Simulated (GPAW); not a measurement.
Consider Li2Se (Fm-3m).

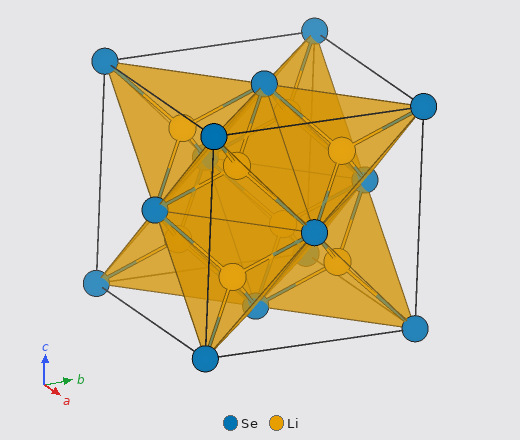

The structure (selenium blue, lithium orange). Some periodic images of atoms are drawn too.

```xyz
3
Lattice="0.0000 3.0025 3.0025 3.0025 0.0000 3.0025 3.0025 3.0025 0.0000" Properties=species:S:1:pos:R:3 pbc="T T T"
Se    0.0000    0.0000    0.0000
Li    4.5038    4.5038    4.5038
Li    1.5012    1.5012    1.5012
```

Absorber: atom 1, with 8 Li at 2.60 Å (cubic, site symmetry m-3m). Method: GPAW, PBE, full core hole (charged cell), 12-atom cell with 6.0 Å between holes, 3×3×3 k points, dipole transitions, Gaussian full width 2.33 eV up to 4 eV, rising linearly to 3.5 eV at 25 eV.

Where do the maxima of the Se K edge fall?

Main maxima up to 30 eV above the zero (height): 5.2 eV (1.92), 11.4 eV (1.23), 16.4 eV (0.82) and 21.4 eV (0.91). A K edge sees empty p states on the absorber. 

The Se K spectrum (energy from the lowest empty level; intensity scaled to a mean of 1 over the first 20 eV):

```
E (eV)  intensity
  -2.0       0.00
  -0.5       0.05
   1.0       0.32
   2.5       0.85
   4.0       1.60
   5.5       1.87
   7.0       1.36
   8.5       0.89
  10.0       0.93
  11.5       1.22
  13.0       0.92
  14.5       0.77
  16.0       0.82
  17.5       0.80
  19.0       0.77
  20.5       0.87
  22.0       0.89
  23.5       0.74
  25.0       0.64
  26.5       0.81
  28.0       1.00
  29.5       1.00
  31.0       1.02
```

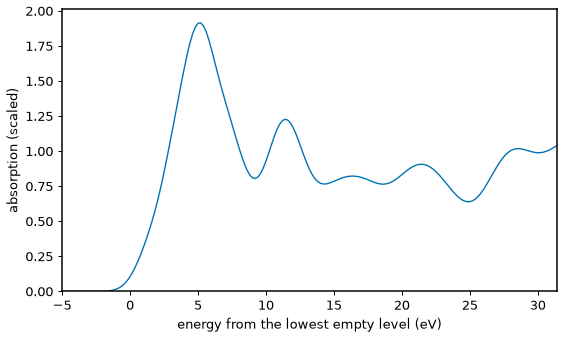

The Se K edge.

The script folds with a Gaussian, whereas the core hole's own line is a Lorentzian, so the onset is too steep and the first peak too high. The holes are only 6.0 Å apart, so the shape is probably not converged with cell size; no larger cell was run here. The mesh is coarse (0.35 Å⁻¹ between points), so small maxima may be mesh ripples. The structure is a published determination, not relaxed.

Run times and hardware (GPAW, PBE, Li2Se, cutoff 500 eV), all on 4 MPI ranks of Intel Xeon 6975P-C (Granite Rapids), shared host:

| run | atoms | k-mesh | spectrum's k-mesh | empty bands | core hole | wall time |
| --- | --- | --- | --- | --- | --- | --- |
| SCF | 3 | 7×7×7 | – | – | – | 4 s |
| core-level spectrum | 12 | 3×3×3 | 3×3×3 | 132 | FCH | 13 s |

[Banner, clock and machine lines of the logs are left out without a mark of their own.]

[Logs are printed without paths, hosts, clocks, repeated set-up lines and the standing remarks that a program may print on its own settings, such as how far it seeks lower states.]

[Hosts, paths, dates, database ids (printed as entryN), source tags and the programs' standing remarks are cut or masked in the printed files.]

[Lists of maxima count a maximum above −3 eV only where it reaches 4 % of the highest in the window and stands out from its surroundings by 2 % of it (1.5 % where it reaches 55 %); shoulders and weaker maxima are passed over, and of the rest the first, up to two pre-edge ones and the few strongest are named.]
